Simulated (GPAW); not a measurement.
# BeSe with and without local fields

BeSe, cubic, space group F4̄3m (No. 216); a = 5.070 Å. GPAW computed the response with PBE, with local fields in the random-phase approximation (RPA), on a mesh of 12 × 12 × 12 k-points, with Lorentzian lines of 0.30 eV full width, widened afterwards by a Gaussian of 0.43 eV to dampen the ripples of the k-mesh.

An outer field makes the electrons answer unevenly within the cell, and that unevenness acts back on them. Leaving it out gives the dashed curve.

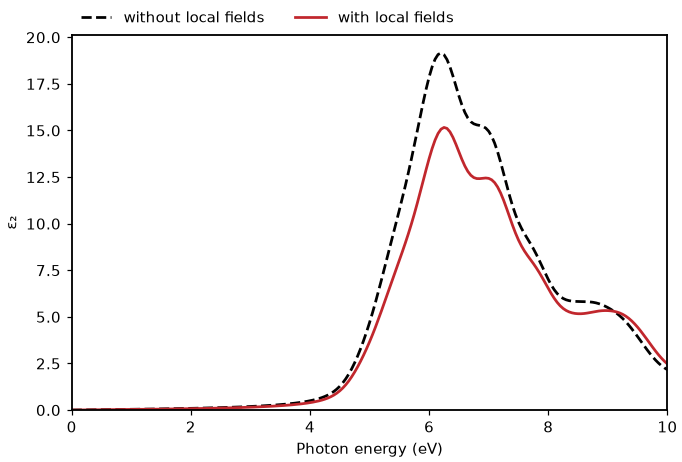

Local fields take the electrons' dielectric constant ε∞ from 6.44 to 5.67, a change of −12.0 %. Over the range shown they shrink the area under ε₂ by 15 %. The tallest peak of ε₂ stays near 6.2 eV while its height goes from 19.2 to 15.2.

Weak waves in the curves can still stem from the k-mesh. Excitons are missing, so measured absorption is stronger near its onset. The smallest gap of all, 2.53 eV on the mesh, is indirect; the weak absorption that sets in there needs phonons and is missing here. PBE as a rule gives too small gaps, so direct absorption probably starts at a higher energy in the real crystal.

Wall times in the study that this comes from, which may hold more runs than are used here (GPAW, PBE, BeSe, 2 atoms, cutoff 500 eV), all on 1 thread of Arm Neoverse V1, shared host:

| run | k-mesh | local-field cutoff | wall time |
| --- | --- | --- | --- |
| SCF | 8×8×8 | – | 4.1 s |
| states at fixed density | 12×12×12 | – | 40 s |
| dielectric function | 12×12×12 | 50 eV | 4.5 s |

Each time is that of one step. Some steps read the files of earlier runs, which need not all be listed here.
